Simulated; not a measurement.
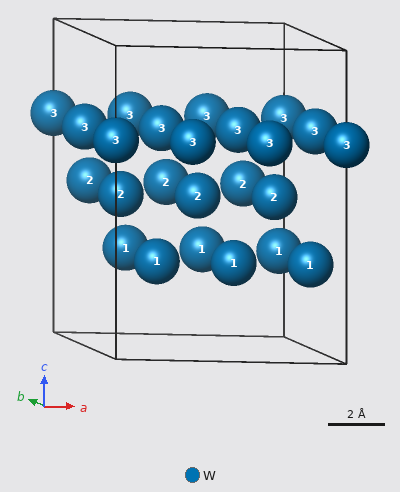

*The input geometry (spheres-only view of the 3 × 2 repeat of the cell, with the vacuum cut short, seen slightly off an axis; atoms are numbered from 1 in the order of the input). An atom can appear more than once, as a periodic image.*

W: single-point calculation

The run: single-point calculation of W (slab, 3 atoms in the cell). Method and program: DFT LDA, scalar-relativistic, plane waves, PAW, PAW set soft_1, no spin polarisation.

The structure derives from an entry of the Crystallography Open Database. Figures and captions count atoms from 1; the log counts them from 0 in places.

## Input file
```yaml
crystal:
  lattice:
    - [2.8093052383, 0.0, 0.0]
    - [-1.4046526191, 2.4329297033, 0.0]
    - [0.0, 0.0, 20.1150044621]
  atoms:
    - { symbol: W, position: [0.6666666667, 0.3333333333, 0.1988565306] }
    - { symbol: W, position: [0.3333333333, 0.6666666667, 0.3135708647] }
    - { symbol: W, position: [0.0, 0.0, 0.4282874746] }
basis:
  ecutwfc: 420
kpoints:
  mp_grid: { grid: [12, 12, 1] }
hamiltonian:
  xc: lda
  pseudopotentials: { kind: paw, paw: { folder: soft_1 } }
scf:
  occupations: { method: gaussian, width: 0.1 }
output:
  forces: true
  eigenvalues: true
efield:
  axis: 3
  dipole_correction: true
  ramp_width: 0.04
```

Hardware: 1 thread of Arm Neoverse V1, 24 GiB of memory available, shared host.

Command:
```bash
dft run input.yaml --threads 1 --pin off --max-ram 3072MiB --backend cpu --events-out ev --progress --plain --runs-dir out
```

## Output
```
Warning: [file] the record states the generating functional pbe (its physics header spells it `PBE`), which answers neither for hamiltonian.xc's functional nor for the lda family's — results may be inconsistent (PPs are generated against a specific XC)
Engine: dft, aarch64-unknown-linux-gnu
Pseudopotentials: kind: paw
Pseudopotential: W, paw, valence charge 14, recommended cutoff 420 eV (normal), [file]
Functional definition: SPW92
  exchange = slater_x
  correlation = pw_c
Crystal: 3 atoms, lattice volume = 137.483 Å³
Basis set: ecut = 420 eV, 2719 PW (Γ)
Bands: 26, of which v1, the nominal top of the filled ones, is band 21 counted from 1 (20 counted from 0)
Symmetry: 6 space group operations
k-points: 19 of 144 (time reversal used)
Non-local potential: W, projectors of the file, l = 0: 3, l = 1: 2, l = 2: 2, l = 3: 1
PAW form: soft (Blöchl's): semilocal exchange-correlation on the pseudo side does not see the compensation charge
PAW frozen core: W, regenerated for the run's functional, and the local potential with it (the file was generated under x = pbe(κ = 0.804, μ = 0.2195149727645171), c = pbe(β = 0.06672455060314922))
PAW one-centre angular grid: W, 590 points (default); XC on 64 Gauss nodes
Initial density: superposition of atomic densities (neutral atoms: chi_scale 0, normalization atom)
Initial wavefunctions: pseudopotential atomic-orbital guess
Functional: x = slater, c = lda
SCF iter   1: F=—  HF=-30389.726578 eV  |F-HF|=—  |Δ(HF+E_count)|=         —  Δρ=4.01e-2  dr2=1.57e1  ethr=3.10e-3  p=-0.000 e·Å  D=-5.44e-7 V/Å  ΔV_dip=0.00 eV  dr2_dipole=2.36e-8  V_vac-E_F(+/−)=7.77/7.77 eV  ⟨swp⟩=7.7  Hψ=2644  notcnv=0
efield: sawtooth ramp at fractional position 0.7936 (placed from the atoms, in the widest stretch of the axis that holds none; the zero of the levels goes with the place), width 0.0400; the density the first Hamiltonian is built on has a dipole p = -0.000 e·Å; the dipole correction subtracts the counter field D = -5.44e-7 V/Å, which shifts the + side's vacuum level by +0.00 eV against the − side's; the planar-averaged density in the ramp window peaks in size at 7.1e-7 e/Å³
preconditioner: auto → LDOS  [metal: Δε(μ)=0.032 eV  Ē_g=4.787 eV  σ=0.100 eV  W_gap=0.18  n_scr=14 (ndim 8)  ℏωp=13.4 eV  f_vac=0.554  D(μ)=4.89/eV (n_scr^D=16)  β→1.0]
SCF iter   2: F=—  HF=-30388.612908 eV  |F-HF|=—  |Δ(HF+E_count)|=    1.11e0  Δρ=2.90e-2  dr2=5.87e0  ethr=3.10e-3  p=-0.000 e·Å  D=-1.76e-4 V/Å  ΔV_dip=0.00 eV  dr2_dipole=2.65e-4  V_vac-E_F(+/−)=4.48/4.47 eV  ⟨swp⟩=3.8  Hψ=1308  notcnv=0  defer=6
SCF iter   3: F=—  HF=-30387.987791 eV  |F-HF|=—  |Δ(HF+E_count)|=   6.25e-1  Δρ=5.43e-3  dr2=1.06e-1  ethr=3.10e-3  p=-0.000 e·Å  D=-9.52e-5 V/Å  ΔV_dip=0.00 eV  dr2_dipole=1.10e-5  V_vac-E_F(+/−)=5.63/5.63 eV  ⟨swp⟩=3.9  Hψ=1288  notcnv=0  defer=5
SCF iter   4: F=—  HF=-30387.969934 eV  |F-HF|=—  |Δ(HF+E_count)|=   1.79e-2  Δρ=1.70e-3  dr2=7.75e-3  ethr=2.51e-4  p=-0.000 e·Å  D=-1.05e-4 V/Å  ΔV_dip=0.00 eV  dr2_dipole=4.77e-7  V_vac-E_F(+/−)=5.25/5.24 eV  ⟨swp⟩=2.5  Hψ=896  notcnv=0  defer=5
SCF iter   5: F=—  HF=-30387.969367 eV  |F-HF|=—  |Δ(HF+E_count)|=   5.67e-4  Δρ=5.76e-4  dr2=5.18e-4  ethr=1.85e-5  p=-0.000 e·Å  D=-1.13e-5 V/Å  ΔV_dip=0.00 eV  dr2_dipole=4.90e-8  V_vac-E_F(+/−)=5.20/5.20 eV  ⟨swp⟩=2.6  Hψ=808  notcnv=0  defer=5
SCF iter   6: F=—  HF=-30387.969390 eV  |F-HF|=—  |Δ(HF+E_count)|=   2.23e-5  Δρ=1.14e-4  dr2=1.23e-5  ethr=1.23e-6  p=-0.000 e·Å  D=-7.05e-6 V/Å  ΔV_dip=0.00 eV  dr2_dipole=5.21e-8  V_vac-E_F(+/−)=5.19/5.19 eV  ⟨swp⟩=2.3  Hψ=719  notcnv=0  defer=5
SCF iter   7: F=—  HF=-30387.969397 eV  |F-HF|=—  |Δ(HF+E_count)|=   7.44e-6  Δρ=3.63e-5  dr2=1.01e-6  ethr=2.92e-8  p=0.000 e·Å  D=4.39e-6 V/Å  ΔV_dip=-0.00 eV  dr2_dipole=7.95e-10  V_vac-E_F(+/−)=5.19/5.19 eV  ⟨swp⟩=3.0  Hψ=966  notcnv=0  defer=6
SCF iter   8: F=-30387.969399 eV  HF=-30387.969399 eV  |F-HF|=1.01e-7  |Δ(HF+E_count)|=   2.24e-6  Δρ=8.53e-6  dr2=9.99e-8  ethr=2.38e-10  p=-0.000 e·Å  D=-4.78e-6 V/Å  ΔV_dip=0.00 eV  dr2_dipole=8.51e-9  V_vac-E_F(+/−)=5.19/5.19 eV  ⟨swp⟩=10.1  Hψ=2659  notcnv=0
SCF 1 converged in 8 iterations: F = -30387.969399 eV  dr2 = 9.99e-8
  greatest PAW one-centre occupation: 0.999 electrons in one spin orbital (limit 2), on the W atom at site 1 (counted from 0), in its partial waves of l = 0
```

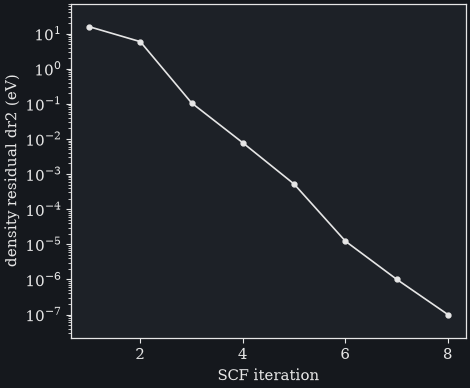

*Convergence of the self-consistent field: density residual dr2 against the SCF iteration.*

The residual falls at every step.

```
SCF converged after 8 iterations
Free energy (F): -30387.969399 eV
Harris-Foulkes:  -30387.969399 eV  (|F-HF|=1.01e-7)
Internal energy: -30387.949823 eV  (E = F + TS)
E sigma→0 (E₀):  -30387.959611 eV
Entropy (-TS):   -0.019577 eV (-6.526 meV/atom)
Fermi energy:    4.211130 eV
Dipole field:    D = 0.000145 V/Å  (p = 0.000110 e·Å, saw-weighted, corrected)
Work function:   Φ+ = 5.1891 eV   Φ− = 5.1920 eV
Levels:          The Fermi level and band energies are counted from a zero that moves with the ramp; work functions are not
--- Per-component energies (eV) ---
  E_band       = -990.440284
  E_kinetic    = 1262.048275
  E_local      = -36550.077605  (includes V_loc(G=0)·N_el)
  E_nonlocal   = -57.338059
  E_hartree    = 17773.289897
  E_xc         = -793.247760
  E_vxc        = -688.871629  (∫ρ·V_xc dr)
  E_paw        = -24973.618871  (= ΣΔE_a)
  E_vpaw       = -502.799996  (= ΣTr[D̂ρ^β])
  E_aug_tail   = 0.000453  (compensation charges beyond the density's cutoff)
  E_efield     = 0.000000  (sawtooth field / dipole correction)
  E_vefield    = 0.000000  (∫n·V_field dr)
  E_ewald      = 12950.144098
  E_core_change = 0.849748  (= ΣΔE_core)
  E_smearing   = -0.019577  (= −TS)
  E_closure    = 0.000000  (closes the sum)
  Σ components = -30387.969399   (vs F -30387.969399, Δ=0.00e0)
--- Forces (eV/Å), atoms counted from 1 ---
  atom   1  W     -0.00000000     0.00000000     0.00163867
  atom   2  W      0.00000000     0.00000000     0.00069074
  atom   3  W      0.00000000    -0.00000000    -0.00259053
  max |Σ_I F_I| component: 2.61e-4 eV/Å
--- Band table (eV; the first three rows and the last of 19) ---
  k-point 0: bands = ["-69.4675", "-69.3921", "-69.3664", "-34.1750", "-33.7294", "-33.2600", "-33.1676", "-33.1676", "-33.0089", "-33.0089", "-32.9859", "-32.9859", "-4.1885", "-2.3817", "-1.6246", "2.7006", "3.0600", "3.5358", "3.5358", "3.7126", "3.9422", "3.9422", "4.2003", "4.2003", "4.8110", "6.6557"]
  k-point 1: bands = ["-69.4606", "-69.3863", "-69.3618", "-34.1540", "-33.7284", "-33.2770", "-33.2296", "-33.1868", "-33.0681", "-33.0552", "-33.0253", "-32.9996", "-3.9106", "-2.0989", "-1.3281", "2.5333", "3.0355", "3.2279", "3.6020", "3.7810", "3.8482", "4.0488", "4.1252", "4.4580", "4.5555", "6.3547"]
  k-point 2: bands = ["-69.4415", "-69.3707", "-69.3494", "-34.0962", "-33.7427", "-33.4033", "-33.3401", "-33.2511", "-33.2386", "-33.1755", "-33.0697", "-33.0373", "-3.1511", "-1.3641", "-0.5526", "2.0405", "2.4366", "2.8361", "3.4382", "3.4963", "3.9340", "4.3445", "4.4582", "4.5403", "5.2086", "5.9739"]
  k-point 18: bands = ["-69.3438", "-69.2955", "-69.2955", "-33.9793", "-33.9793", "-33.9062", "-33.7201", "-33.6949", "-33.6948", "-33.4635", "-33.4634", "-33.3558", "0.7296", "0.7296", "0.8030", "1.6876", "1.6876", "2.9702", "3.4035", "3.4154", "3.4155", "3.4273", "5.7359", "5.7360", "7.4209", "7.4210"]
```

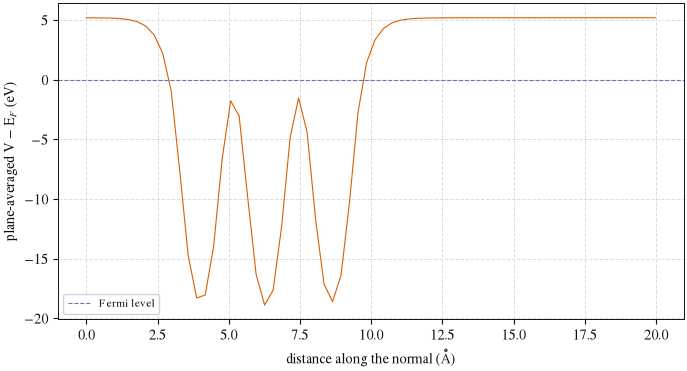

*Plane average of the electrostatic potential energy of an electron across the cell, from the Fermi level.*

The vacuum level lies 5.19 eV above the Fermi level.

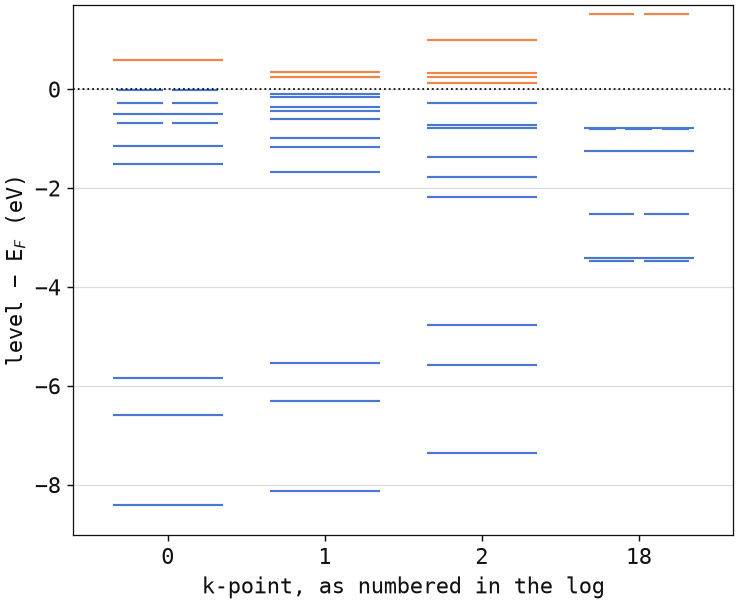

*Kohn–Sham levels near the Fermi level (dotted) at the few k-points that the log prints; levels within 0.02 eV of each other stand side by side.*

The system is metallic on the full mesh.

## Results in brief

- outcome: converged
- electrons treated: 42
- free energy: −30387.9694 eV
- work function, top face: 5.19 eV
- work function, bottom face: 5.19 eV
- Fermi energy: 4.211 eV
- gap on the k-point mesh: none (metallic)
- work function (upper face): 5.19 eV
- largest force (length of the vector): 0.003 eV/Å
- wall time: 8.7 s
- peak memory: 0.31 GiB

Warnings of the run: the PAW datasets were made with another functional. Spin–orbit coupling is left out, which matters for W.
